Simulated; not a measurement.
**LaScSb (I4/mmm): the equilibrium volume**

At what volume is LaScSb (I4/mmm) free of pressure?

Computed with an electronic-structure code (DFT PBEsol, scalar-relativistic, plane waves, PAW, unless a step's input says otherwise).

3 further runs of the same task are left out: 2 that didn't finish, 1 set aside as unsound or not needed.

### Step 1. The system as given

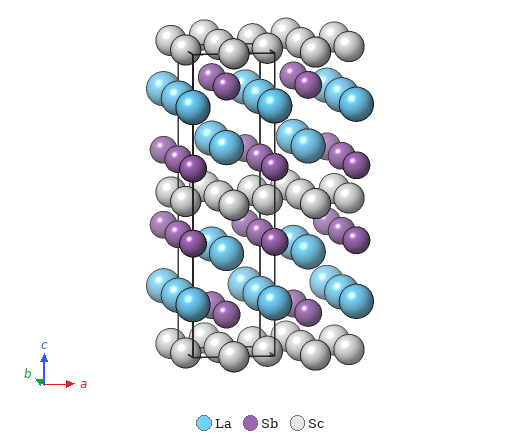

Start, viewed slightly off an axis; lanthanum blue, antimony purple, scandium white. 2×2×1 cells are drawn. Atoms on the faces are drawn again on the opposite ones. The cell drawn here is the conventional one.

Coordinates:

```cif
data_structure
_symmetry_space_group_name_H-M 'I4/mmm'
_symmetry_Int_Tables_number 139
_cell_length_a 4.5702
_cell_length_b 4.5702
_cell_length_c 16.8010
_cell_angle_alpha 90.000
_cell_angle_beta 90.000
_cell_angle_gamma 90.000
_cell_volume 350.92
loop_
_atom_site_label
_atom_site_type_symbol
_atom_site_symmetry_multiplicity
_atom_site_Wyckoff_symbol
_atom_site_fract_x
_atom_site_fract_y
_atom_site_fract_z
_atom_site_occupancy
La1 La 4 e 0.50000 0.50000 0.32527 1
Sb1 Sb 4 e 0.50000 0.50000 0.12371 1
Sc1 Sc 4 c 0.50000 0.00000 0.00000 1
```

### Step 2. The first run (PBEsol, 6×6×6 mesh)

Contents of input.yaml:

```yaml
crystal:
  lattice:
    - [-2.28510836, 2.28510836, 8.40051871]
    - [2.28510836, -2.28510836, 8.40051871]
    - [2.28510836, 2.28510836, -8.40051871]
  atoms:
    - { symbol: La, position: [0.82526661, 0.82526661, 0.0] }
    - { symbol: La, position: [0.17473339, 0.17473339, 0.0] }
    - { symbol: Sb, position: [0.62371165, 0.62371165, 0.0] }
    - { symbol: Sb, position: [0.37628835, 0.37628835, 0.0] }
    - { symbol: Sc, position: [0.0, 0.5, 0.5] }
    - { symbol: Sc, position: [0.5, 0.0, 0.5] }
basis:
  ecutwfc: 420
kpoints:
  mp_grid: { grid: [6, 6, 6] }
hamiltonian:
  xc: pbesol
scf:
  occupations: { method: gaussian, width: 0.1 }
output:
  forces: true
  stress: true
  eigenvalues: true
```

On the command line:

```
dft run input.yaml --threads 8 --pin off --max-ram 14336MiB --backend cpu --events-out ev --progress --plain --runs-dir out
```

What it wrote:

```text
Warning: RAYON_NUM_THREADS=8 ignored (pool sized by the plan → 8); use --threads N
basis.fft_grid_basis auto: the FFT boxes are laid along the combinations [[1, 0, 1], [0, 1, 1], [0, 0, 1]] of the cell's own vectors, 4.570, 4.570 and 9.001 Å long. The dense box has 32×32×64 points. Along the cell's own vectors, as sized, it would have 64×64×64, 4.00 times as many. Of the 16 symmetry operations that the crystal satisfies within crystal.symmetry.tolerance (time reversal apart; of a slab, those that keep its plane) the dense box along the cell's own vectors carries 16, and the one as laid loses 12 of those. basis.fft_grid_basis: typed keeps the cell's own vectors: state it where this run's energies or levels are differenced outside the engine with another run's, or held beside a run that keeps those vectors.
Engine: dft, x86_64-unknown-linux-gnu
Pseudopotentials: kind: paw
Pseudopotential: La, paw, valence charge 11, recommended cutoff 420 eV (normal), La.paw
Pseudopotential: Sb, paw, valence charge 15, recommended cutoff 420 eV (normal), Sb.paw
Pseudopotential: Sc, paw, valence charge 11, recommended cutoff 420 eV (normal), Sc.paw
Functional definition: PBEsol
  exchange = pbesol_x
  correlation = pbesol_c
Crystal: 6 atoms, lattice volume = 175.461 Å³
Basis set: ecut = 420 eV, 3445 PW (Γ), FFT grids on a1+a3, a2+a3, a3, exchange–correlation on 64×64×128 points (8 copies of the dense FFT grid, shifted against one another)
Bands: 45, of which v1, the nominal top of the filled ones, is band 37 counted from 1 (36 counted from 0)
Symmetry: 16 space group operations
Space group: I4/mmm (ITA 139), of the structure as read, at distance tolerance 5.6e-5 Å
k-points: 30 of 216
Non-local potential: La, projectors of the file, l = 0: 3, l = 1: 2, l = 2: 2, l = 3: 3
Non-local potential: Sb, projectors of the file, l = 0: 2, l = 1: 2, l = 2: 2, l = 3: 2
Non-local potential: Sc, projectors of the file, l = 0: 3, l = 1: 2, l = 2: 3, l = 3: 1
PAW form: soft (Blöchl's): semilocal exchange-correlation on the pseudo side does not see the compensation charge
PAW frozen core: La, regenerated for the run's functional, and the local potential with it (the file was generated under x = pbe(κ = 0.804, μ = 0.2195149727645171), c = pbe(β = 0.06672455060314922))
PAW frozen core: Sb, regenerated for the run's functional, and the local potential with it (the file was generated under x = pbe(κ = 0.804, μ = 0.2195149727645171), c = pbe(β = 0.06672455060314922))
PAW frozen core: Sc, regenerated for the run's functional, and the local potential with it (the file was generated under x = pbe(κ = 0.804, μ = 0.2195149727645171), c = pbe(β = 0.06672455060314922))
PAW one-centre angular grid: La, 590 points (default); XC on 64 Gauss nodes
PAW one-centre angular grid: Sb, 590 points (default); XC on 64 Gauss nodes
PAW one-centre angular grid: Sc, 590 points (default); XC on 64 Gauss nodes
Initial density: superposition of atomic densities (neutral atoms: chi_scale 0, normalization atom), corrected by the library's trained network
Initial wavefunctions: pseudopotential atomic-orbital guess
Functional: x = pbesol(κ = 0.804, μ = 0.12345679012345678), c = pbesol(β = 0.046)
SCF iter   1: F=—  HF=-29366.823384 eV  |F-HF|=—  |Δ(HF+E_count)|=         —  Δρ=4.63e-3  dr2=8.95e-2  ethr=1.77e-3  ⟨swp⟩=8.2  Hψ=6292  notcnv=0
preconditioner: auto → Kerker (q_TF=auto, 2.363 Å⁻¹)  [metal: Δε(μ)=0.023 eV  Ē_g=4.291 eV  σ=0.100 eV  W_gap=0.13  n_scr=42 (ndim 8)  ℏωp=13.1 eV  f_vac=0.000  D(μ)=8.71/eV (n_scr^D=80)]
SCF iter   2: F=—  HF=-29366.817150 eV  |F-HF|=—  |Δ(HF+E_count)|=   6.23e-3  Δρ=2.51e-3  dr2=1.63e-2  ethr=1.21e-4  ⟨swp⟩=2.9  Hψ=2004  notcnv=0  defer=22
SCF iter   3: F=—  HF=-29366.814855 eV  |F-HF|=—  |Δ(HF+E_count)|=   2.30e-3  Δρ=1.26e-3  dr2=6.89e-3  ethr=2.20e-5  ⟨swp⟩=2.4  Hψ=2321  notcnv=0  defer=22
SCF iter   4: F=—  HF=-29366.813808 eV  |F-HF|=—  |Δ(HF+E_count)|=   1.05e-3  Δρ=2.78e-4  dr2=2.94e-4  ethr=9.31e-6  ⟨swp⟩=2.0  Hψ=1629  notcnv=0  defer=22
SCF iter   5: F=—  HF=-29366.813784 eV  |F-HF|=—  |Δ(HF+E_count)|=   2.46e-5  Δρ=1.26e-4  dr2=9.23e-5  ethr=3.98e-7  ⟨swp⟩=2.0  Hψ=1969  notcnv=0  defer=22
SCF iter   6: F=—  HF=-29366.813914 eV  |F-HF|=—  |Δ(HF+E_count)|=   1.30e-4  Δρ=3.31e-5  dr2=6.82e-6  ethr=1.25e-7  ⟨swp⟩=1.9  Hψ=1660  notcnv=0  defer=14
SCF iter   7: F=—  HF=-29366.813914 eV  |F-HF|=—  |Δ(HF+E_count)|=   3.15e-7  Δρ=6.49e-6  dr2=1.09e-7  ethr=9.21e-9  ⟨swp⟩=2.1  Hψ=2178  notcnv=0  defer=13
SCF iter   8: F=-29366.813914 eV  HF=-29366.813914 eV  |F-HF|=3.10e-9  |Δ(HF+E_count)|=   1.32e-8  Δρ=1.83e-6  dr2=7.39e-9  ethr=1.35e-10  ⟨swp⟩=15.3  Hψ=6566  notcnv=0
SCF 1 converged in 8 iterations: F = -29366.813914 eV  dr2 = 7.39e-9
SCF converged after 8 iterations
Free energy (F): -29366.813914 eV
Harris-Foulkes:  -29366.813914 eV  (|F-HF|=3.10e-9)
Internal energy: -29366.768847 eV  (E = F + TS)
E sigma→0 (E₀):  -29366.791380 eV
Entropy (-TS):   -0.045067 eV (-7.511 meV/atom)
Fermi energy:    10.803192 eV
--- Per-component energies (eV) ---
  E_band       = -715.271024
  E_kinetic    = 1320.887417
  E_local      = -5904.216660  (includes V_loc(G=0)·N_el)
  E_nonlocal   = 1092.121063
  E_hartree    = 2439.081876
  E_xc         = -758.539450
  E_vxc        = -745.231878  (∫ρ·V_xc dr)
  E_paw        = -21524.269347  (= ΣΔE_a)
  E_vpaw       = -1356.996414  (= ΣTr[D̂ρ^β])
  E_aug_tail   = 0.000017  (compensation charges beyond the density's cutoff)
  E_ewald      = -6033.094545
  E_core_change = 1.260783  (= ΣΔE_core)
  E_smearing   = -0.045067  (= −TS)
  E_closure    = 0.000000  (closes the sum)
  Σ components = -29366.813914   (vs F -29366.813914, Δ=0.00e0)
--- Forces (eV/Å), atoms counted from 1 ---
  atom   1  La     0.00000000     0.00000000     0.15780882
  atom   2  La     0.00000000    -0.00000000    -0.15780882
  atom   3  Sb    -0.00000000    -0.00000000    -0.11229008
  atom   4  Sb     0.00000000     0.00000000     0.11229008
  atom   5  Sc     0.00000000     0.00000000    -0.00000000
  atom   6  Sc     0.00000000     0.00000000     0.00000000
  max |Σ_I F_I| component: 5.55e-17 eV/Å
--- Stress (GPa, compression-positive) ---
       -3.517199       0.000000       0.000000
        0.000000      -3.517199       0.000000
       -0.000000       0.000000      -3.439434
  P = ⅓ Tr σ = -3.4913 GPa (-34.913 kbar)
--- Band table (eV; the first three rows and the last of 30) ---
  k-point 0: bands = ["-38.8526", "-38.8071", "-22.1052", "-22.0611", "-17.8198", "-17.8198", "-17.7895", "-17.7561", "-17.7559", "-17.7495", "-17.7482", "-17.7482", "-17.7474", "-17.7428", "-17.6392", "-17.5824", "-17.5824", "-17.5397", "-17.4055", "-17.4055", "-5.8648", "-5.8287", "-5.8287", "-5.6836", "-5.6654", "-5.6654", "0.8060", "1.5546", "6.5437", "8.5795", "8.8176", "8.8176", "8.9867", "9.1804", "9.1804", "9.8949", "10.2870", "10.5541", "11.1162", "11.4079", "11.4079", "12.2459", "12.2657", "12.2854", "12.2983"]
  k-point 1: bands = ["-38.8468", "-38.8127", "-22.0965", "-22.0634", "-17.8155", "-17.7999", "-17.7907", "-17.7655", "-17.7575", "-17.7564", "-17.7491", "-17.7480", "-17.7468", "-17.7431", "-17.6138", "-17.5990", "-17.5484", "-17.5445", "-17.4615", "-17.3980", "-5.8868", "-5.8831", "-5.8695", "-5.7082", "-5.6888", "-5.6330", "1.0901", "1.6927", "6.8920", "7.9403", "8.1920", "8.3088", "8.5882", "8.5929", "9.5203", "10.3320", "10.7271", "10.9422", "11.0210", "11.3014", "11.6670", "12.1351", "12.1663", "12.2379", "12.2991"]
  k-point 2: bands = ["-38.8353", "-38.8239", "-22.0800", "-22.0687", "-17.8057", "-17.7948", "-17.7885", "-17.7717", "-17.7598", "-17.7554", "-17.7487", "-17.7468", "-17.7458", "-17.7434", "-17.6455", "-17.5754", "-17.5579", "-17.5543", "-17.4764", "-17.3725", "-5.9619", "-5.9503", "-5.8646", "-5.7364", "-5.7309", "-5.6427", "1.4525", "1.7229", "7.2098", "7.5110", "7.7084", "7.7743", "8.4627", "8.5865", "10.0422", "10.3987", "10.6105", "10.6150", "11.1227", "11.1985", "12.1365", "12.1898", "12.2113", "12.2581", "12.3815"]
  k-point 29: bands = ["-38.8526", "-38.8071", "-22.1055", "-22.0607", "-17.8199", "-17.8199", "-17.7894", "-17.7560", "-17.7559", "-17.7479", "-17.7479", "-17.7475", "-17.7469", "-17.7453", "-17.6391", "-17.5825", "-17.5825", "-17.5397", "-17.4055", "-17.4055", "-5.8537", "-5.8276", "-5.8276", "-5.6978", "-5.6666", "-5.6666", "1.0283", "1.3107", "6.4469", "8.6362", "8.6366", "8.6366", "9.2492", "9.4449", "9.4449", "9.5757", "10.5633", "10.9551", "11.0119", "11.7179", "11.7179", "11.9022", "11.9022", "11.9046", "12.2220"]
```

Run time: 17 s. Hardware: 8 threads of Intel Xeon at 2.50GHz (Skylake/Cascade Lake), shared host; peak memory 0.88 GiB.

In short: volume 29.243 Å³/atom, pressure -3.49 GPa, a metal on this mesh.

(Part 1 of 2 ends here.)
